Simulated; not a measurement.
CH4F2S: geometry relaxation

System: CH4F2S.
Method: RKS PBE-D4/def2-SVP.

Figures and captions count atoms from 1; the log counts them from 0 in places.

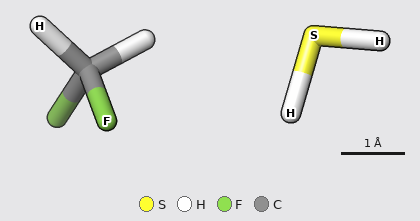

Fig. 1: The structure as given in the input (stick view, seen at a tilt).

### Input file
```yaml
crystal:
  periodic: [false, false, false]
  atoms:
    - {symbol: S, position_ang: [-0.477600, 0.265900, -2.195600]}
    - {symbol: H, position_ang: [0.453600, -0.608200, -1.837000]}
    - {symbol: H, position_ang: [0.075000, 0.458600, -3.385400]}
    - {symbol: F, position_ang: [1.198900, -0.153300, 1.015600]}
    - {symbol: C, position_ang: [-0.053300, 0.038200, 1.472200]}
    - {symbol: F, position_ang: [-0.405600, -1.058200, 2.170700]}
    - {symbol: H, position_ang: [-0.057600, 0.908400, 2.142200]}
    - {symbol: H, position_ang: [-0.733200, 0.148600, 0.617300]}
basis:
  gaussian: {orbitals: def2-SVP}
hamiltonian: {xc: pbe, dispersion: d4}
relax: {f_tol: 0.03, max_steps: 250}
```

Hardware: 4 threads of Arm Neoverse V1, 23 GiB of memory available, shared host.

Command:
```bash
dft run in.yaml --threads 4 --pin off --events-out ev --progress --plain --max-ram 9574MiB
```

### What the program printed
```
Functional definition: PBE
  name "PBE"
  cite "Perdew, Burke & Ernzerhof, Phys. Rev. Lett. 77, 3865 (1996) doi:10.1103/PhysRevLett.77.3865"
  parent pbe
  parameter kappa = 0.804
  parameter beta = 0.06672455060314922
  exchange = pbe_x(kappa = kappa, mu = beta*pi^2/3)
  correlation = pbe_c(beta = beta)
891 factors; their error is unknown
mean field evaluation 1: about -17349.3219 eV, gradient 3.0e1 eV
mean field evaluation 2: about -17349.1169 eV, gradient 3.4e1 eV
mean field evaluation 4: about -17351.1196 eV, gradient 2.0e0 eV
mean field evaluation 8: about -17351.1250 eV, gradient 5.2e-2 eV
mean field evaluation 16: about -17351.0719 eV, gradient 6.1e-5 eV
mean field -17351.07191044 eV, -637.6401317297 hartree, gradient 6.1e-5 eV, S^2 0.000000; 0 other end points of the search recorded, 0 dependent functions left out
the calculation of the forces begins
reference -17351.07193697 eV, -637.6401327047 hartree; 22, 22 occupied and 58, 58 virtual orbitals, 891 factors
relax step   1: F+E_penalty+E_count = -17351.15726468 eV  Δ(F+E_penalty+E_count) = +0.000e0 eV  max|allowed force component| = 1.081e0 eV/Å  Δτ_max = 0.0000 Å  (25 SCF iters, accepted)
these checks for a lower state are left out or cut short: starts, cluster_reference, orbital_swaps, neighbouring_geometries, increment
891 factors; their error is unknown
mean field -17351.14053152 eV, -637.6426535081 hartree, gradient 8.4e-6 eV, S^2 0.000000; 0 other end points of the search recorded, 0 dependent functions left out
the calculation of the forces begins
reference -17351.14055758 eV, -637.6426544657 hartree; 22, 22 occupied and 58, 58 virtual orbitals, 891 factors
relax step   2: F+E_penalty+E_count = -17351.22680537 eV  Δ(F+E_penalty+E_count) = -6.954e-2 eV  max|allowed force component| = 8.268e-1 eV/Å  Δτ_max = 0.1923 Å  (31 SCF iters, accepted)
these checks for a lower state are left out or cut short: starts, cluster_reference, orbital_swaps, neighbouring_geometries, increment
891 factors; their error is unknown
mean field -17351.15986655 eV, -637.6433640571 hartree, gradient 1.1e-5 eV, S^2 0.000000; 0 other end points of the search recorded, 0 dependent functions left out
the calculation of the forces begins
reference -17351.15989237 eV, -637.6433650061 hartree; 22, 22 occupied and 58, 58 virtual orbitals, 891 factors
relax step   3: F+E_penalty+E_count = -17351.24875976 eV  Δ(F+E_penalty+E_count) = -2.195e-2 eV  max|allowed force component| = 6.767e-1 eV/Å  Δτ_max = 0.1031 Å  (27 SCF iters, accepted)
these checks for a lower state are left out or cut short: starts, cluster_reference, orbital_swaps, neighbouring_geometries, increment
891 factors; their error is unknown
mean field evaluation 32: about -17350.8682 eV, gradient 9.5e0 eV
mean field -17351.17366778 eV, -637.6438712428 hartree, gradient 9.7e-6 eV, S^2 0.000000; 0 other end points of the search recorded, 0 dependent functions left out
the calculation of the forces begins
reference -17351.17369359 eV, -637.6438721914 hartree; 22, 22 occupied and 58, 58 virtual orbitals, 891 factors
relax step   4: F+E_penalty+E_count = -17351.26439453 eV  Δ(F+E_penalty+E_count) = -1.563e-2 eV  max|allowed force component| = 7.449e-1 eV/Å  Δτ_max = 0.1739 Å  (32 SCF iters, accepted)
these checks for a lower state are left out or cut short: starts, cluster_reference, orbital_swaps, neighbouring_geometries, increment
891 factors; their error is unknown
mean field -17351.19336789 eV, -637.6445952085 hartree, gradient 9.7e-6 eV, S^2 0.000000; 0 other end points of the search recorded, 0 dependent functions left out
the calculation of the forces begins
reference -17351.19339343 eV, -637.6445961471 hartree; 22, 22 occupied and 58, 58 virtual orbitals, 891 factors
relax step   5: F+E_penalty+E_count = -17351.28445416 eV  Δ(F+E_penalty+E_count) = -2.006e-2 eV  max|allowed force component| = 4.027e-1 eV/Å  Δτ_max = 0.1142 Å  (27 SCF iters, accepted)
these checks for a lower state are left out or cut short: starts, cluster_reference, orbital_swaps, neighbouring_geometries, increment
891 factors; their error is unknown
mean field -17351.21752216 eV, -637.6454828617 hartree, gradient 4.5e-6 eV, S^2 0.000000; 0 other end points of the search recorded, 0 dependent functions left out
the calculation of the forces begins
reference -17351.21754761 eV, -637.6454837968 hartree; 22, 22 occupied and 58, 58 virtual orbitals, 891 factors
relax step   6: F+E_penalty+E_count = -17351.30772583 eV  Δ(F+E_penalty+E_count) = -2.327e-2 eV  max|allowed force component| = 6.007e-2 eV/Å  Δτ_max = 0.2000 Å  (33 SCF iters, accepted)
these checks for a lower state are left out or cut short: starts, cluster_reference, orbital_swaps, neighbouring_geometries, increment
891 factors; their error is unknown
mean field -17351.22330407 eV, -637.6456953429 hartree, gradient 2.3e-5 eV, S^2 0.000000; 0 other end points of the search recorded, 0 dependent functions left out
the calculation of the forces begins
reference -17351.22332944 eV, -637.6456962755 hartree; 22, 22 occupied and 58, 58 virtual orbitals, 891 factors
relax step   7: F+E_penalty+E_count = -17351.31378140 eV  Δ(F+E_penalty+E_count) = -6.056e-3 eV  max|allowed force component| = 8.132e-2 eV/Å  Δτ_max = 0.2000 Å  (26 SCF iters, accepted)
these checks for a lower state are left out or cut short: starts, cluster_reference, orbital_swaps, neighbouring_geometries, increment
891 factors; their error is unknown
mean field evaluation 64: about -17351.2244 eV, gradient 1.4e-1 eV
mean field -17351.22439426 eV, -637.6457354066 hartree, gradient 7.6e-6 eV, S^2 0.000000; 0 other end points of the search recorded, 0 dependent functions left out
the calculation of the forces begins
reference -17351.22441934 eV, -637.6457363284 hartree; 22, 22 occupied and 58, 58 virtual orbitals, 891 factors
relax step   8: F+E_penalty+E_count = -17351.31505460 eV  Δ(F+E_penalty+E_count) = -1.273e-3 eV  max|allowed force component| = 4.458e-2 eV/Å  Δτ_max = 0.0768 Å  (27 SCF iters, accepted)
these checks for a lower state are left out or cut short: starts, cluster_reference, orbital_swaps, neighbouring_geometries, increment
891 factors; their error is unknown
mean field -17351.22441408 eV, -637.6457361353 hartree, gradient 6.2e-6 eV, S^2 0.000000; 0 other end points of the search recorded, 0 dependent functions left out
the calculation of the forces begins
reference -17351.22443910 eV, -637.6457370544 hartree; 22, 22 occupied and 58, 58 virtual orbitals, 891 factors
relax step   9: F+E_penalty+E_count = -17351.31497692 eV  Δ(F+E_penalty+E_count) = +7.768e-5 eV  max|allowed force component| = 1.418e-1 eV/Å  Δτ_max = 0.0684 Å  (27 SCF iters, rejected (line search))
these checks for a lower state are left out or cut short: starts, cluster_reference, orbital_swaps, neighbouring_geometries, increment
891 factors; their error is unknown
mean field -17351.22488990 eV, -637.6457536211 hartree, gradient 5.1e-6 eV, S^2 0.000000; 0 other end points of the search recorded, 0 dependent functions left out
the calculation of the forces begins
reference -17351.22491493 eV, -637.6457545412 hartree; 22, 22 occupied and 58, 58 virtual orbitals, 891 factors
relax step  10: F+E_penalty+E_count = -17351.31549687 eV  Δ(F+E_penalty+E_count) = -4.423e-4 eV  max|allowed force component| = 1.464e-2 eV/Å  Δτ_max = 0.0341 Å  (27 SCF iters, accepted)
these checks for a lower state are left out or cut short: starts, cluster_reference, orbital_swaps, neighbouring_geometries, increment
891 factors; their error is unknown
mean field -17351.22505908 eV, -637.6457598383 hartree, gradient 5.7e-6 eV, S^2 0.000000; 0 other end points of the search recorded, 0 dependent functions left out
the calculation of the forces begins
reference -17351.22508402 eV, -637.6457607550 hartree; 22, 22 occupied and 58, 58 virtual orbitals, 891 factors
relax step  11: F+E_penalty+E_count = -17351.31568231 eV  Δ(F+E_penalty+E_count) = -1.854e-4 eV  max|allowed force component| = 3.541e-2 eV/Å  Δτ_max = 0.0468 Å  (27 SCF iters, accepted)
these checks for a lower state are left out or cut short: starts, cluster_reference, orbital_swaps, neighbouring_geometries, increment
891 factors; their error is unknown
mean field evaluation 96: about -17351.2252 eV, gradient 5.0e-6 eV
mean field -17351.22523944 eV, -637.6457664664 hartree, gradient 5.0e-6 eV, S^2 0.000000; 0 other end points of the search recorded, 0 dependent functions left out
the calculation of the forces begins
reference -17351.22526437 eV, -637.6457673827 hartree; 22, 22 occupied and 58, 58 virtual orbitals, 891 factors
relax step  12: F+E_penalty+E_count = -17351.31575464 eV  Δ(F+E_penalty+E_count) = -7.233e-5 eV  max|allowed force component| = 1.248e-2 eV/Å  Δτ_max = 0.0087 Å  (28 SCF iters, accepted)
```

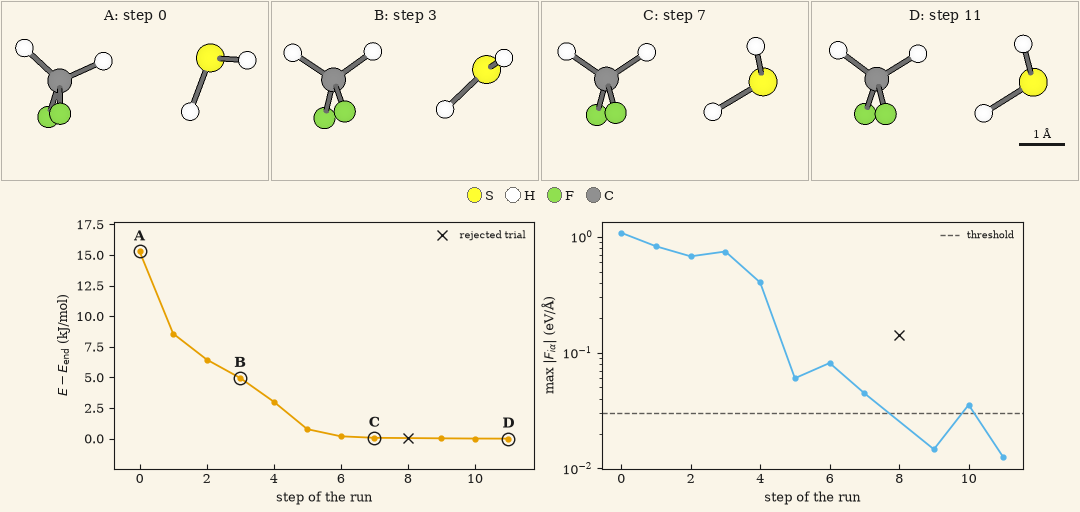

Fig. 2: Frames of the relaxation (ball-and-stick view, seen at a tilt) above the curves, on which the letters mark them (the first geometry is step 0 here and step 1 in the log).

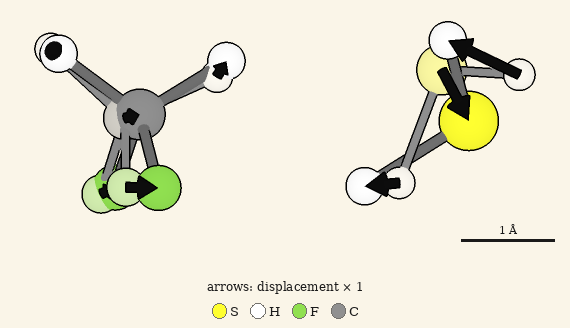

Fig. 3: Start (faint) and end (solid) with the displacements as black arrows, at true length (ball-and-stick view, seen at a tilt). The two geometries are laid on each other by the best rigid fit. Over 11 geometry steps the energy falls by 15.3 kJ/mol. The largest force component goes from 1.1 to 0.012 eV/Å. The line search rejected the trial step at point 8 (counted from 0) and went back. The atom that moves furthest after the best rigid fit is H3 (0.87 Å). By element the largest moves are H 0.87 Å, S 0.65 Å, F 0.36 Å, C 0.19 Å. Distances before and after: S1–H2 1.327 → 1.363 Å, F4–C5 1.347 → 1.373 Å, C5–H7 1.098 → 1.115 Å, C5–F6 1.347 → 1.357 Å. (Atoms are counted from 1 in the order of the input.)

```
891 factors; their error is unknown
mean field -17351.22523944 eV, -637.6457664664 hartree, gradient 5.0e-6 eV, S^2 0.000000; 1 other end points of the search recorded, 0 dependent functions left out
the calculation of the forces begins
reference -17351.22526437 eV, -637.6457673827 hartree; 22, 22 occupied and 58, 58 virtual orbitals, 891 factors
Total energy: -17351.31577957 eV, -637.6490937550 hartree
Atom 0 at    -0.485237    -0.348046    -2.364776 Å, force     0.006862     0.011481     0.000425 eV/Å
Atom 1 at     0.494524    -0.618812    -1.457045 Å, force    -0.002892     0.001859    -0.001547 eV/Å
Atom 2 at     0.049903     0.876342    -2.626475 Å, force    -0.003771    -0.011987     0.003450 eV/Å
Atom 3 at     1.124749    -0.251789     0.661962 Å, force    -0.002164     0.001200     0.000866 eV/Å
Atom 4 at    -0.050945     0.076810     1.290365 Å, force    -0.010030    -0.004348     0.002079 eV/Å
Atom 5 at    -0.478034    -0.987838     2.014810 Å, force     0.005084     0.012477    -0.006543 eV/Å
Atom 6 at     0.148885     0.932829     1.975658 Å, force    -0.000723    -0.006634    -0.006284 eV/Å
Atom 7 at    -0.803646     0.320503     0.505501 Å, force     0.007635    -0.004048     0.007554 eV/Å
Dipole moment:     0.060645     0.424745     0.073395 e Å
```

### Trajectory as extended XYZ (Å, eV, eV/Å), 12 frames, from step=1 to step=12
```
8
Properties=species:S:1:pos:R:3:forces:R:3 step=1 energy=-17351.15727
S    -0.4776    0.2659   -2.1956   -1.0812   0.4448   0.6005
H     0.4536   -0.6082   -1.8370    0.6792  -0.5837   0.2626
H     0.0750    0.4586   -3.3854    0.4183   0.1377  -0.8302
F     1.1989   -0.1533    1.0156    0.7450   0.0778  -0.4450
C    -0.0533    0.0382    1.4722    0.0996  -0.2892   0.1051
F    -0.4056   -1.0582    2.1707   -0.3954  -0.4987   0.4426
H    -0.0576    0.9084    2.1422   -0.0866   0.5059   0.2734
H    -0.7332    0.1486    0.6173   -0.3789   0.2054  -0.4090
8
Properties=species:S:1:pos:R:3:forces:R:3 step=2 energy=-17351.22680
S    -0.6004    0.1204   -2.2230    0.8268  -0.2693  -0.1195
H     0.5196   -0.5198   -1.7099   -0.5534   0.2685  -0.0872
H     0.1376    0.5041   -3.3186   -0.2656  -0.0075   0.2436
F     1.1875   -0.1868    0.9232    0.2259   0.0086  -0.1856
C    -0.0472    0.0340    1.4440   -0.1472  -0.0280   0.0136
F    -0.4311   -1.0641    2.1404   -0.0889  -0.1268   0.1342
H     0.0002    0.9060    2.1314    0.0273   0.0946   0.0751
H    -0.7660    0.2061    0.6125   -0.0249   0.0599  -0.0743
8
Properties=species:S:1:pos:R:3:forces:R:3 step=3 energy=-17351.24876
S    -0.6037    0.0490   -2.1911    0.6767  -0.1443  -0.1263
H     0.5227   -0.5046   -1.6080   -0.4476   0.2162  -0.1466
H     0.1488    0.5363   -3.2357   -0.2259  -0.0814   0.2842
F     1.1720   -0.1890    0.8448    0.1412  -0.0065  -0.1301
C    -0.0490    0.0380    1.4029   -0.1888   0.0225   0.0483
F    -0.4331   -1.0670    2.0919   -0.0275  -0.0549   0.0621
H     0.0281    0.8996    2.1047    0.0451   0.0186   0.0268
H    -0.7855    0.2377    0.5905    0.0268   0.0298  -0.0185
8
Properties=species:S:1:pos:R:3:forces:R:3 step=4 energy=-17351.26439
S    -0.5911   -0.0949   -2.2146    0.7449   0.1397  -0.2918
H     0.5287   -0.4990   -1.5167   -0.3908   0.1263  -0.1552
H     0.1971    0.5857   -3.1333   -0.3932  -0.2706   0.4320
F     1.1059   -0.1615    0.6863   -0.2163   0.0656   0.1866
C    -0.0641    0.0559    1.3773   -0.0764   0.0662  -0.0186
F    -0.4135   -1.0883    2.0279    0.0468   0.1535  -0.1142
H     0.1030    0.8692    2.1328    0.0526  -0.1877  -0.1930
H    -0.8657    0.3328    0.6403    0.2323  -0.0930   0.1540
8
Properties=species:S:1:pos:R:3:forces:R:3 step=5 energy=-17351.28445
S    -0.6054   -0.1196   -2.2285    0.4027   0.0606  -0.1271
H     0.4612   -0.4597   -1.4335   -0.2021   0.0668  -0.1402
H     0.2062    0.5907   -3.0818   -0.2080  -0.1446   0.2406
F     1.1390   -0.1646    0.7035   -0.0953   0.0208   0.0696
C    -0.0519    0.0522    1.3530   -0.0618   0.0661   0.0203
F    -0.4185   -1.0863    1.9989    0.0304   0.0856  -0.0550
H     0.0929    0.8716    2.1021    0.0271  -0.1287  -0.1165
H    -0.8233    0.3157    0.5863    0.1070  -0.0266   0.1082
8
Properties=species:S:1:pos:R:3:forces:R:3 step=6 energy=-17351.30773
S    -0.5464   -0.2838   -2.3126    0.0082  -0.0011  -0.0374
H     0.4608   -0.4798   -1.4172    0.0074  -0.0256   0.0150
H     0.1507    0.7089   -2.9304   -0.0213   0.0139   0.0146
F     1.1205   -0.1836    0.6730    0.0246  -0.0219  -0.0416
C    -0.0530    0.0669    1.3369   -0.0083   0.0279   0.0601
F    -0.4507   -1.0619    1.9751   -0.0044   0.0026  -0.0073
H     0.1402    0.8675    2.0856    0.0008   0.0170   0.0428
H    -0.8219    0.3657    0.5896   -0.0069  -0.0130  -0.0462
8
Properties=species:S:1:pos:R:3:forces:R:3 step=7 energy=-17351.31378
S    -0.5123   -0.3345   -2.3432   -0.0092  -0.0073  -0.0159
H     0.4713   -0.5817   -1.4335    0.0006   0.0031  -0.0006
H     0.1076    0.8034   -2.7595   -0.0015   0.0034   0.0135
F     1.1154   -0.1939    0.6455    0.0083   0.0098   0.0502
C    -0.0529    0.0810    1.3141   -0.0146  -0.0149  -0.0813
F    -0.4590   -1.0345    1.9697    0.0031   0.0116   0.0118
H     0.1480    0.8923    2.0509    0.0147  -0.0088   0.0006
H    -0.8178    0.3680    0.5561   -0.0015   0.0031   0.0218
8
Properties=species:S:1:pos:R:3:forces:R:3 step=8 energy=-17351.31505
S    -0.4991   -0.3490   -2.3535   -0.0050   0.0017  -0.0056
H     0.4687   -0.5934   -1.4262    0.0095  -0.0057  -0.0038
H     0.0804    0.8344   -2.6946   -0.0028   0.0022   0.0040
F     1.1274   -0.2142    0.6548   -0.0092  -0.0012  -0.0043
C    -0.0499    0.0800    1.2976    0.0178  -0.0045   0.0446
F    -0.4694   -1.0177    1.9753   -0.0023   0.0082  -0.0127
H     0.1472    0.9052    2.0200   -0.0013   0.0040  -0.0062
H    -0.8050    0.3547    0.5266   -0.0066  -0.0047  -0.0160
8
Properties=species:S:1:pos:R:3:forces:R:3 step=9 energy=-17351.31498 accepted=F
S    -0.4878   -0.3610   -2.3648    0.0702   0.1405  -0.0185
H     0.4860   -0.6245   -1.4479   -0.0086   0.0047  -0.0100
H     0.0561    0.8637   -2.6378   -0.0615  -0.1418   0.0320
F     1.1264   -0.2259    0.6551   -0.0160   0.0027   0.0018
C    -0.0504    0.0833    1.2921    0.0221  -0.0151   0.0265
F    -0.4778   -1.0038    1.9825    0.0008   0.0152  -0.0130
H     0.1502    0.9162    2.0049   -0.0038  -0.0004  -0.0092
H    -0.8024    0.3519    0.5158   -0.0032  -0.0058  -0.0096
8
Properties=species:S:1:pos:R:3:forces:R:3 step=10 energy=-17351.31550
S    -0.4968   -0.3486   -2.3534   -0.0008  -0.0003  -0.0039
H     0.4863   -0.6052   -1.4456    0.0024  -0.0019   0.0015
H     0.0630    0.8508   -2.6703   -0.0009   0.0023   0.0028
F     1.1286   -0.2298    0.6630    0.0037  -0.0011  -0.0029
C    -0.0497    0.0792    1.2962   -0.0135   0.0046  -0.0146
F    -0.4773   -1.0057    1.9885   -0.0025  -0.0047   0.0058
H     0.1464    0.9157    2.0055    0.0035   0.0059   0.0040
H    -0.8002    0.3438    0.5160    0.0081  -0.0046   0.0073
8
Properties=species:S:1:pos:R:3:forces:R:3 step=11 energy=-17351.31568
S    -0.4885   -0.3495   -2.3590    0.0145   0.0341  -0.0094
H     0.4963   -0.6173   -1.4559   -0.0006   0.0023   0.0005
H     0.0480    0.8730   -2.6320   -0.0133  -0.0354   0.0100
F     1.1276   -0.2489    0.6648   -0.0004   0.0004  -0.0012
C    -0.0501    0.0774    1.2903   -0.0185   0.0017  -0.0054
F    -0.4811   -0.9906    2.0072    0.0045   0.0094  -0.0036
H     0.1477    0.9296    1.9809    0.0009  -0.0059  -0.0041
H    -0.7997    0.3262    0.5037    0.0128  -0.0065   0.0132
8
Properties=species:S:1:pos:R:3:forces:R:3 step=12 energy=-17351.31575
S    -0.4852   -0.3480   -2.3648    0.0069   0.0115   0.0004
H     0.4945   -0.6188   -1.4570   -0.0029   0.0019  -0.0015
H     0.0499    0.8763   -2.6265   -0.0038  -0.0120   0.0034
F     1.1247   -0.2518    0.6620   -0.0022   0.0012   0.0009
C    -0.0509    0.0768    1.2904   -0.0100  -0.0043   0.0021
F    -0.4780   -0.9878    2.0148    0.0051   0.0125  -0.0065
H     0.1489    0.9328    1.9757   -0.0007  -0.0066  -0.0063
H    -0.8036    0.3205    0.5055    0.0076  -0.0040   0.0076
```

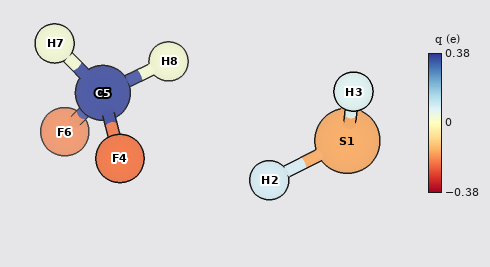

Fig. 4: Mulliken charges, as the colour of each atom (ball-and-stick view, seen at a tilt; atoms are numbered from 1 in the order of the input; Mulliken charges depend strongly on the basis). By element: S −0.15, H +0.02 to +0.09, F −0.21 to −0.20 and C +0.36 e.

### Summary

```json
{"quantity": "outcome", "value": "converged"}
{"quantity": "total energy", "value": "−17351.3158 eV"}
{"quantity": "mean-field energy", "value": "−17351.2253 eV"}
{"quantity": "dispersion energy", "value": "−0.0905 eV"}
{"quantity": "SCF solution under orbital rotations", "value": "stable"}
{"quantity": "largest force (length of the vector) at the end", "value": "0.015 eV/Å"}
{"quantity": "dipole moment", "value": "2.09 D"}
{"quantity": "wall time", "value": "9 s (CPU time 29 s)"}
{"quantity": "peak memory", "value": "0.14 GiB"}
```
